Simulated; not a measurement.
Geometry relaxation of RuSi20C20O4 (part 1 of 4)

System: RuSi20C20O4 (slab, 45 atoms in the cell).
Method: DFT PBE, scalar-relativistic, plane waves, PAW, no spin polarisation.

The structure derives from an entry of the Crystallography Open Database. The input holds or restrains some coordinates. Forces given for the steps count only the free coordinates. It belongs to a series of runs on one base structure; here: 1 RuO4 a cell, flat, over a top C site.

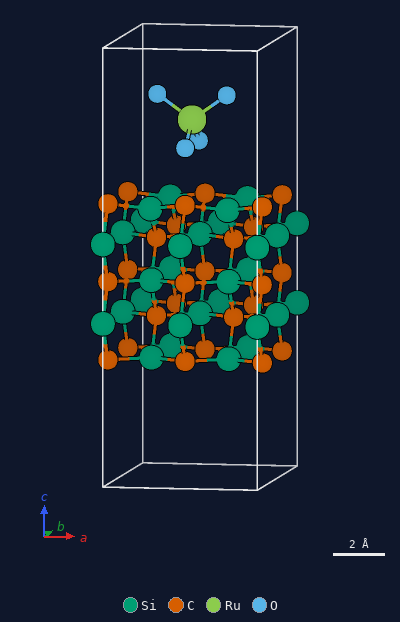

**Figure 1.** The starting structure (ball-and-stick view of the cell of the calculation, with the vacuum cut short, seen slightly off an axis). An atom can appear more than once, as a periodic image.

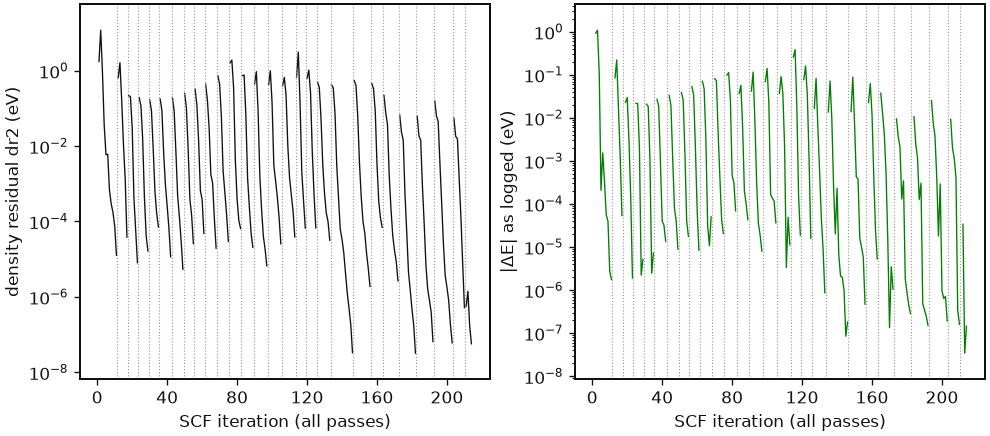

**Figure 2.** Convergence of the self-consistent field: density residual dr2 and size of the energy change against the SCF iteration. The dotted lines part the SCF passes of the relaxation: geometry steps, rejected trials and re-solves on a re-selected basis. The 28 passes take 4 to 13 iterations each, 214 in all.

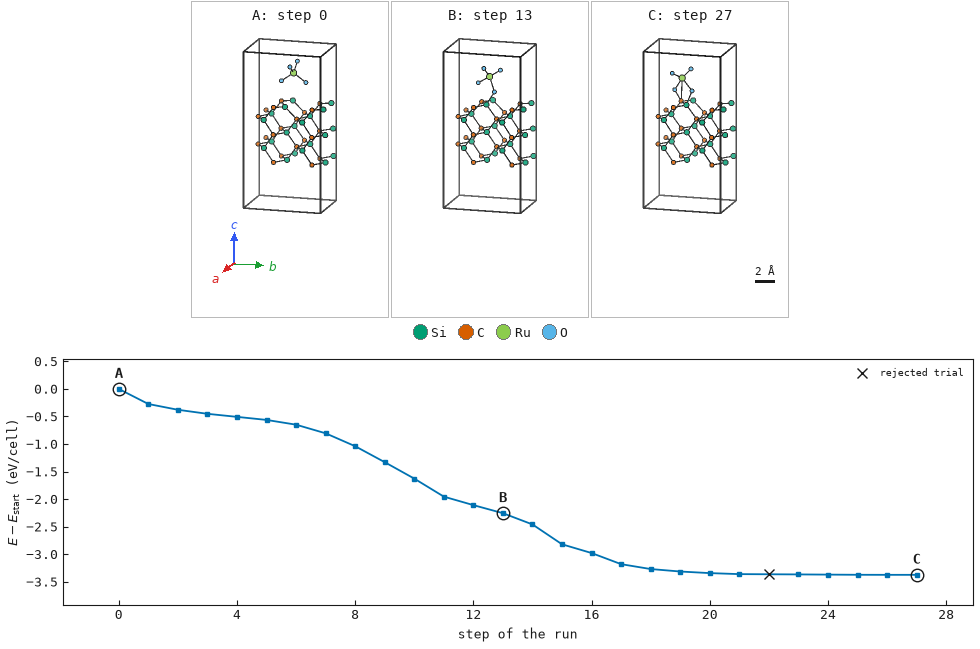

**Figure 3.** Frames of the restrained relaxation (ball-and-stick view of the cell of the calculation, with the vacuum cut short (origin shifted), seen slightly off an axis) above the curves, on which the letters mark them (the first geometry is step 0 here and step 1 in the log).

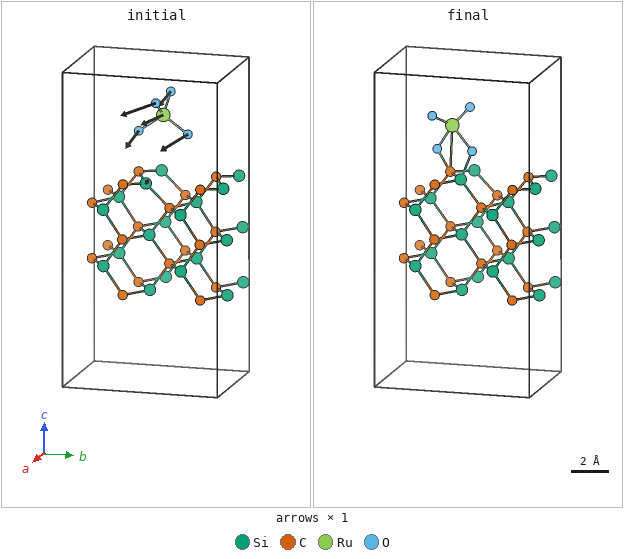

**Figure 4.** Before (left) and after (right) the restrained relaxation, at one scale (ball-and-stick view of the cell of the calculation, with the vacuum cut short (origin shifted), seen slightly off an axis). The black arrows give the displacements, at true length. The largest move is that of O43, 2.06 Å. By element the largest moves are O 2.06 Å, Ru 1.38 Å, Si 0.31 Å, C 0.03 Å. The lattice vectors keep their values. Distances before and after: Si36–O45 3.523 → 1.688 Å, C37–O42 2.270 → 1.442 Å, C37–Ru41 3.544 → 2.865 Å, Ru41–O42 1.710 → 1.936 Å. New bonds form: C37–O42 (2.27 → 1.44 Å), Si36–O45 (3.52 → 1.69 Å). Among the angles that change: O42–Ru41–O45 109.5° → 89.5°, O43–Ru41–O44 109.5° → 126.0°, Si25–C39–Si36 99.9° → 110.1°. After 27 geometry steps the energy has fallen by 3.373 eV per cell of the calculation. Largest force component: 2.5 eV/Å at the start, 0.036 eV/Å at the end. The line search rejected the trial step at point 22 (counted from 0) and went back. (Atoms are counted from 1 in the order of the input.)

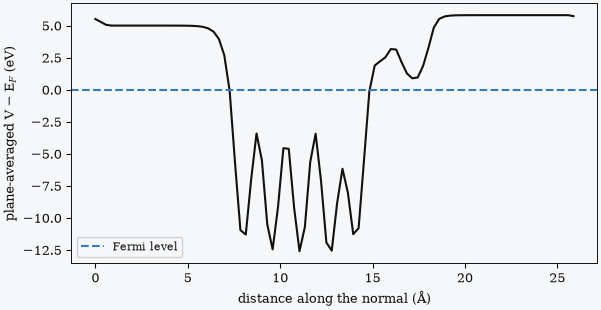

**Figure 5.** Plane average of the electrostatic potential energy of an electron across the cell, from the Fermi level. The vacuum level lies 5.83 eV above the Fermi level on the upper side and 5.01 eV on the lower.

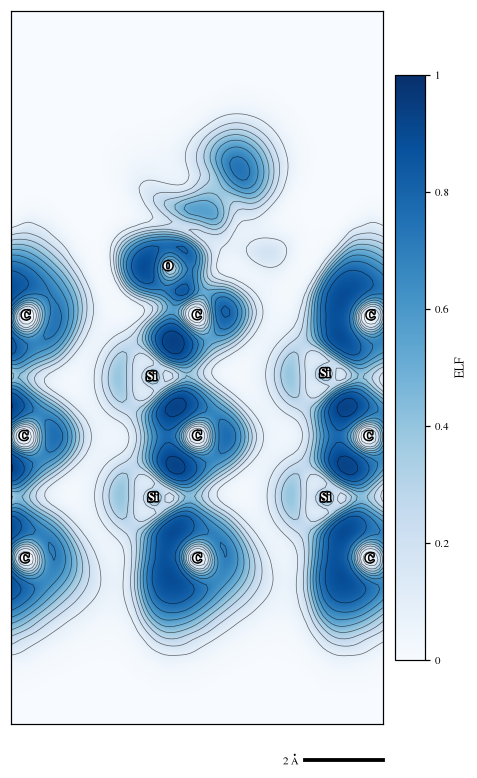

**Figure 6.** ELF on the (100) plane of the calculation cell, a cut from vacuum to vacuum. C–O (1.44 Å): the ELF peaks at about 0.85 between the atoms (a polar covalent bond). Si–C (1.90 Å): the ELF peaks at about 0.90 between the atoms, which marks a shared electron pair. Core electrons are frozen (PAW), so the fields are smoothed inside the atomic spheres.

The input that produced these results follows, with the program's output.

## The input
```yaml
crystal:
  lattice:
    - [6.1938710141, 0.0, 0.0]
    - [0.0, 8.7594563917, 0.0]
    - [0.0, 0.0, 26.1683710141]
  atoms:
    - { symbol: Si, position: [0.25, 0.75, 0.3057125717] }
    - { symbol: Si, position: [0.25, 0.25, 0.3057125717] }
    - { symbol: Si, position: [0.75, 0.75, 0.3057125717] }
    - { symbol: Si, position: [0.75, 0.25, 0.3057125717] }
    - { symbol: C, position: [0.5, 0.125, 0.3057125717] }
    - { symbol: C, position: [0.5, 0.625, 0.3057125717] }
    - { symbol: C, position: [0.0, 0.125, 0.3057125717] }
    - { symbol: C, position: [0.0, 0.625, 0.3057125717] }
    - { symbol: Si, position: [0.5, 0.5, 0.3648858291] }
    - { symbol: Si, position: [0.5, 0.0, 0.3648858291] }
    - { symbol: Si, position: [0.0, 0.5, 0.3648858291] }
    - { symbol: Si, position: [0.0, 0.0, 0.3648858291] }
    - { symbol: C, position: [0.75, 0.875, 0.3648858291] }
    - { symbol: C, position: [0.75, 0.375, 0.3648858291] }
    - { symbol: C, position: [0.25, 0.875, 0.3648858291] }
    - { symbol: C, position: [0.25, 0.375, 0.3648858291] }
    - { symbol: Si, position: [0.75, 0.2457415704, 0.4233421779] }
    - { symbol: Si, position: [0.75, 0.7457415704, 0.4233421779] }
    - { symbol: Si, position: [0.25, 0.2457415704, 0.4233421779] }
    - { symbol: Si, position: [0.25, 0.7457415704, 0.4233421779] }
    - { symbol: C, position: [0.0, 0.6219099806, 0.4245215616] }
    - { symbol: C, position: [0.0, 0.1219099806, 0.4245215616] }
    - { symbol: C, position: [0.5, 0.6219099806, 0.4245215616] }
    - { symbol: C, position: [0.5, 0.1219099806, 0.4245215616] }
    - { symbol: Si, position: [0.0, -0.0017498135, 0.4853447043] }
    - { symbol: Si, position: [0.0, 0.4982501865, 0.4853447043] }
    - { symbol: Si, position: [0.5, -0.0017498135, 0.4853447043] }
    - { symbol: Si, position: [0.5, 0.4982501865, 0.4853447043] }
    - { symbol: C, position: [0.25, 0.3758501016, 0.4835383553] }
    - { symbol: C, position: [0.25, 0.8758501016, 0.4835383553] }
    - { symbol: C, position: [0.75, 0.3758501016, 0.4835383553] }
    - { symbol: C, position: [0.75, 0.8758501016, 0.4835383553] }
    - { symbol: Si, position: [0.25, 0.7228397396, 0.532703725] }
    - { symbol: Si, position: [0.25, 0.2228397396, 0.532703725] }
    - { symbol: Si, position: [0.75, 0.7228397396, 0.532703725] }
    - { symbol: Si, position: [0.75, 0.2228397396, 0.532703725] }
    - { symbol: C, position: [0.5, 0.1259884285, 0.542389272] }
    - { symbol: C, position: [0.5, 0.6259884285, 0.542389272] }
    - { symbol: C, position: [0.0, 0.1259884285, 0.542389272] }
    - { symbol: C, position: [0.0, 0.6259884285, 0.542389272] }
    - { symbol: Ru, position: [0.5034692327, 0.2853607857, 0.666863967] }
    - { symbol: O, position: [0.5, 0.1259884285, 0.6291352142] }
    - { symbol: O, position: [0.7288599379, 0.2829186993, 0.7045888984] }
    - { symbol: O, position: [0.2780670827, 0.2878168425, 0.7045888984] }
    - { symbol: O, position: [0.5069228645, 0.4447360818, 0.6291352142] }
basis:
  ecutwfc: 420
kpoints:
  mp_grid: { grid: [3, 2, 1] }
hamiltonian:
  xc: pbe
scf:
  occupations: { method: gaussian, width: 0.05 }
output:
  forces: true
  eigenvalues: true
  write_density: true
  write_potential: true
  elf: true
  volumetric_format: npy
relax:
  adjacent_minimum: "off"
  f_tol: 0.04
  max_steps: 100
  constraints: [{ sites: [0, 1, 2, 3, 4, 5, 6, 7, 8, 9, 10, 11, 12, 13, 14, 15] }]
efield:
  axis: 3
  dipole_correction: true
  ramp_width: 0.04
```

Command:
```bash
dft run input.yaml --threads 4 --pin off --max-ram 12288MiB --backend cpu --events-out ev --progress --plain --runs-dir out
```

## The program's output
```
Engine: dft, x86_64-unknown-linux-gnu
Pseudopotentials: kind: paw
Pseudopotential: Si, paw, valence charge 4, recommended cutoff 420 eV (normal), Si.paw
Pseudopotential: C, paw, valence charge 4, recommended cutoff 420 eV (normal), C.paw
Pseudopotential: Ru, paw, valence charge 16, recommended cutoff 420 eV (normal), Ru.paw
Pseudopotential: O, paw, valence charge 6, recommended cutoff 420 eV (normal), O.paw
Functional definition: PBE
  parameter kappa = 0.804
  parameter beta = 0.06672455060314922
  exchange = pbe_x(kappa = kappa, mu = beta*pi^2/3)
  correlation = pbe_c(beta = beta)
Crystal: 45 atoms, lattice volume = 1419.763 Å³
Basis set: ecut = 420 eV, 27763 PW (Γ), exchange–correlation on 90×120×360 points (8 copies of the dense FFT grid, shifted against one another)
Bands: 145, of which v1, the nominal top of the filled ones, is band 100 counted from 1 (99 counted from 0)
Symmetry: 1 space group operations
Space group: P1 (ITA 1), of the structure as read, at distance tolerance 1.1e-4 Å
k-points: 4 of 6 (time reversal used)
Non-local potential: Si, projectors of the file, l = 0: 2, l = 1: 2, l = 2: 2
Non-local potential: C, projectors of the file, l = 0: 2, l = 1: 2, l = 2: 1
Non-local potential: Ru, projectors of the file, l = 0: 3, l = 1: 2, l = 2: 2, l = 3: 1
Non-local potential: O, projectors of the file, l = 0: 2, l = 1: 2, l = 2: 1
PAW form: soft (Blöchl's): semilocal exchange-correlation on the pseudo side does not see the compensation charge
PAW one-centre angular grid: Si, 110 points (default); XC on 64 Gauss nodes
PAW one-centre angular grid: C, 110 points (default); XC on 64 Gauss nodes
PAW one-centre angular grid: Ru, 590 points (default); XC on 64 Gauss nodes
PAW one-centre angular grid: O, 110 points (default); XC on 64 Gauss nodes
Initial density: superposition of atomic densities (neutral atoms: chi_scale 0, normalization atom), corrected by the library's trained network
Initial wavefunctions: pseudopotential atomic-orbital guess
Functional: x = pbe(κ = 0.804, μ = 0.2195149727645171), c = pbe(β = 0.06672455060314922)
SCF iter   1: F=—  HF=-25862.666316 eV  |F-HF|=—  |Δ(HF+E_count)|=         —  Δρ=7.74e-3  dr2=1.75e0  ethr=1.77e-3  p=-0.373 e·Å  D=-4.75e-2 V/Å  ΔV_dip=1.24 eV  dr2_dipole=3.28e-2  V_vac-E_F(+/−)=6.32/5.07 eV  ⟨swp⟩=7.2  Hψ=3075  notcnv=0  defer=99
efield: sawtooth ramp at fractional position 0.9852 (placed from the atoms, in the widest stretch of the axis that holds none; the zero of the levels goes with the place), width 0.0400; the density the first Hamiltonian is built on has a dipole p = -0.373 e·Å; the dipole correction subtracts the counter field D = -4.75e-2 V/Å, which shifts the + side's vacuum level by +1.24 eV against the − side's; the planar-averaged density in the ramp window peaks in size at 2.1e-5 e/Å³
preconditioner: auto → LDOS  [insulator: Δε(μ)=0.052 eV  Ē_g=10.628 eV  σ=0.050 eV  W_gap=0.54  n_scr=178 (ndim 8)  ℏωp=13.7 eV  f_vac=0.569  D(μ)=6.77/eV (n_scr^D=16)  ε∞_Penn≈2.7  β→1.0]
SCF iter   2: F=—  HF=-25863.590810 eV  |F-HF|=—  |Δ(HF+E_count)|=   9.24e-1  Δρ=2.32e-2  dr2=1.19e1  ethr=8.74e-4  p=-0.562 e·Å  D=-7.16e-2 V/Å  ΔV_dip=1.87 eV  dr2_dipole=5.79e-1  V_vac-E_F(+/−)=6.68/4.81 eV  ⟨swp⟩=3.2  Hψ=1121  notcnv=0  defer=146  recentre
SCF iter   3: F=—  HF=-25862.497238 eV  |F-HF|=—  |Δ(HF+E_count)|=    1.09e0  Δρ=5.88e-3  dr2=9.09e-1  ethr=8.74e-4  p=-0.342 e·Å  D=-4.36e-2 V/Å  ΔV_dip=1.14 eV  dr2_dipole=3.42e-2  V_vac-E_F(+/−)=6.15/5.01 eV  ⟨swp⟩=3.8  Hψ=1123  notcnv=0  defer=140
SCF iter   4: F=—  HF=-25862.386182 eV  |F-HF|=—  |Δ(HF+E_count)|=   1.11e-1  Δρ=1.33e-3  dr2=3.59e-2  ethr=4.54e-4  p=-0.326 e·Å  D=-4.16e-2 V/Å  ΔV_dip=1.09 eV  dr2_dipole=2.07e-3  V_vac-E_F(+/−)=6.04/4.95 eV  ⟨swp⟩=2.0  Hψ=700  notcnv=0  defer=145
SCF iter   5: F=—  HF=-25862.386391 eV  |F-HF|=—  |Δ(HF+E_count)|=   2.08e-4  Δρ=5.49e-4  dr2=5.91e-3  ethr=1.80e-5  p=-0.328 e·Å  D=-4.18e-2 V/Å  ΔV_dip=1.09 eV  dr2_dipole=1.24e-3  V_vac-E_F(+/−)=6.06/4.97 eV  ⟨swp⟩=2.0  Hψ=786  notcnv=0  defer=146
SCF iter   6: F=—  HF=-25862.387932 eV  |F-HF|=—  |Δ(HF+E_count)|=   1.54e-3  Δρ=5.39e-4  dr2=6.08e-3  ethr=2.95e-6  p=-0.320 e·Å  D=-4.07e-2 V/Å  ΔV_dip=1.07 eV  dr2_dipole=1.05e-4  V_vac-E_F(+/−)=6.05/4.99 eV  ⟨swp⟩=2.0  Hψ=817  notcnv=0  defer=146
SCF iter   7: F=—  HF=-25862.387593 eV  |F-HF|=—  |Δ(HF+E_count)|=   3.39e-4  Δρ=1.78e-4  dr2=6.88e-4  ethr=2.95e-6  p=-0.313 e·Å  D=-3.99e-2 V/Å  ΔV_dip=1.04 eV  dr2_dipole=1.35e-5  V_vac-E_F(+/−)=6.04/4.99 eV  ⟨swp⟩=2.0  Hψ=785  notcnv=0  defer=146
SCF iter   8: F=—  HF=-25862.387649 eV  |F-HF|=—  |Δ(HF+E_count)|=   5.59e-5  Δρ=1.06e-4  dr2=2.93e-4  ethr=3.44e-7  p=-0.311 e·Å  D=-3.97e-2 V/Å  ΔV_dip=1.04 eV  dr2_dipole=1.12e-5  V_vac-E_F(+/−)=6.03/4.99 eV  ⟨swp⟩=2.0  Hψ=608  notcnv=0  defer=146
SCF iter   9: F=—  HF=-25862.387688 eV  |F-HF|=—  |Δ(HF+E_count)|=   3.97e-5  Δρ=8.22e-5  dr2=1.75e-4  ethr=1.46e-7  p=-0.310 e·Å  D=-3.96e-2 V/Å  ΔV_dip=1.04 eV  dr2_dipole=1.11e-5  V_vac-E_F(+/−)=6.03/5.00 eV  ⟨swp⟩=2.0  Hψ=708  notcnv=0  defer=146
SCF iter  10: F=—  HF=-25862.387686 eV  |F-HF|=—  |Δ(HF+E_count)|=   2.71e-6  Δρ=4.86e-5  dr2=7.57e-5  ethr=8.73e-8  p=-0.310 e·Å  D=-3.95e-2 V/Å  ΔV_dip=1.03 eV  dr2_dipole=1.31e-5  V_vac-E_F(+/−)=6.03/5.00 eV  ⟨swp⟩=2.0  Hψ=800  notcnv=0  defer=146
SCF iter  11: F=-25862.387681 eV  HF=-25862.387684 eV  |F-HF|=3.00e-6  |Δ(HF+E_count)|=   1.75e-6  Δρ=1.85e-5  dr2=1.27e-5  ethr=2.00e-8  p=-0.310 e·Å  D=-3.95e-2 V/Å  ΔV_dip=1.03 eV  dr2_dipole=2.22e-6  V_vac-E_F(+/−)=6.03/5.00 eV  ⟨swp⟩=35.5  Hψ=7896  notcnv=0
SCF 1 converged in 11 iterations: F = -25862.387681 eV  dr2 = 1.27e-5
  greatest PAW one-centre occupation: 0.997 electrons in one spin orbital (limit 2), on the Ru atom at site 40 (counted from 0), in its partial waves of l = 0
relax step   1: F+E_penalty+E_count = -25862.38768098 eV  Δ(F+E_penalty+E_count) = +0.000e0 eV  max|allowed force component| = 2.540e0 eV/Å  Δτ_max = 0.0000 Å  (11 SCF iters, dr2 threshold 4.00e-5 eV, accepted)
Initial density: handed on by an earlier stage of this run
Initial wavefunctions: those handed on with the density
iter 1 solved again at ethr=3.37e-4 eV; its pass at ethr=3.10e-3 eV (dr2=6.74e-1 eV) is discarded
SCF iter   1: F=—  HF=-25862.814148 eV  |F-HF|=—  |Δ(HF+E_count)|=         —  Δρ=7.18e-3  dr2=6.52e-1  ethr=3.37e-4  p=-0.310 e·Å  D=-3.95e-2 V/Å  ΔV_dip=1.03 eV  dr2_dipole=3.24e-3  V_vac-E_F(+/−)=6.04/5.01 eV  ⟨swp⟩=2.0  Hψ=2294  notcnv=0  defer=145
efield: sawtooth ramp at fractional position 0.9852 (handed on by an earlier solve), width 0.0400; the density the first Hamiltonian is built on has a dipole p = -0.310 e·Å; the dipole correction subtracts the counter field D = -3.95e-2 V/Å, which shifts the + side's vacuum level by +1.03 eV against the − side's; the planar-averaged density in the ramp window peaks in size at 9.3e-7 e/Å³
preconditioner: auto → LDOS  [metal: Δε(μ)=0.045 eV  Ē_g=10.610 eV  σ=0.050 eV  W_gap=0.43  n_scr=178 (ndim 8)  ℏωp=13.7 eV  f_vac=0.569  D(μ)=12.85/eV (n_scr^D=54)  β→1.0]
SCF iter   2: F=—  HF=-25862.899280 eV  |F-HF|=—  |Δ(HF+E_count)|=   8.51e-2  Δρ=8.51e-3  dr2=1.63e0  ethr=3.26e-4  p=-0.236 e·Å  D=-3.01e-2 V/Å  ΔV_dip=0.79 eV  dr2_dipole=3.82e-2  V_vac-E_F(+/−)=5.79/5.00 eV  ⟨swp⟩=4.0  Hψ=1141  notcnv=0  defer=145  recentre
SCF iter   3: F=—  HF=-25862.678339 eV  |F-HF|=—  |Δ(HF+E_count)|=   2.21e-1  Δρ=3.07e-3  dr2=1.63e-1  ethr=3.26e-4  p=-0.305 e·Å  D=-3.89e-2 V/Å  ΔV_dip=1.02 eV  dr2_dipole=3.77e-3  V_vac-E_F(+/−)=6.02/5.00 eV  ⟨swp⟩=3.8  Hψ=1353  notcnv=0  defer=146
SCF iter   4: F=—  HF=-25862.662192 eV  |F-HF|=—  |Δ(HF+E_count)|=   1.61e-2  Δρ=8.77e-4  dr2=1.14e-2  ethr=8.17e-5  p=-0.286 e·Å  D=-3.65e-2 V/Å  ΔV_dip=0.95 eV  dr2_dipole=7.42e-5  V_vac-E_F(+/−)=5.96/5.00 eV  ⟨swp⟩=2.0  Hψ=833  notcnv=0  defer=146
SCF iter   5: F=—  HF=-25862.661006 eV  |F-HF|=—  |Δ(HF+E_count)|=   1.19e-3  Δρ=2.97e-4  dr2=1.34e-3  ethr=5.69e-6  p=-0.286 e·Å  D=-3.65e-2 V/Å  ΔV_dip=0.96 eV  dr2_dipole=4.23e-6  V_vac-E_F(+/−)=5.96/5.00 eV  ⟨swp⟩=2.0  Hψ=897  notcnv=0  defer=147
SCF iter   6: F=-25862.660958 eV  HF=-25862.660952 eV  |F-HF|=6.37e-6  |Δ(HF+E_count)|=   5.40e-5  Δρ=6.45e-5  dr2=3.84e-5  ethr=5.00e-8  p=-0.286 e·Å  D=-3.65e-2 V/Å  ΔV_dip=0.95 eV  dr2_dipole=1.37e-6  V_vac-E_F(+/−)=5.96/5.00 eV  ⟨swp⟩=29.8  Hψ=7530  notcnv=0
SCF 2 converged in 6 iterations: F = -25862.660958 eV  dr2 = 3.84e-5
[... from here on the iterations of each SCF are left out, up to the last one ...]
relax step   2: F+E_penalty+E_count = -25862.66095802 eV  Δ(F+E_penalty+E_count) = -2.733e-1 eV  max|allowed force component| = 4.022e-1 eV/Å  Δτ_max = 0.1949 Å  (6 SCF iters, dr2 threshold 1.00e-4 eV, accepted)
[... from here on the SCF iterations and repeated set-up lines of each step are left out, up to the last step ...]
SCF 3 converged in 6 iterations: F = -25862.765903 eV  dr2 = 8.05e-6
relax step   3: F+E_penalty+E_count = -25862.76590280 eV  Δ(F+E_penalty+E_count) = -1.049e-1 eV  max|allowed force component| = 5.764e-1 eV/Å  Δτ_max = 0.1949 Å  (6 SCF iters, dr2 threshold 1.01e-5 eV, accepted)
SCF 4 converged in 6 iterations: F = -25862.839143 eV  dr2 = 1.64e-5
relax step   4: F+E_penalty+E_count = -25862.83914295 eV  Δ(F+E_penalty+E_count) = -7.324e-2 eV  max|allowed force component| = 5.002e-1 eV/Å  Δτ_max = 0.1980 Å  (6 SCF iters, dr2 threshold 2.08e-5 eV, accepted)
SCF 5 converged in 6 iterations: F = -25862.894512 eV  dr2 = 7.12e-5
```

Timing: the PBE relaxation behind this (45 atoms in its input) took 12 min of wall time on 4 threads of Intel Xeon Platinum 8375C (Ice Lake), with a peak memory of 3.4 GiB. The host was shared, and the program was a development build.
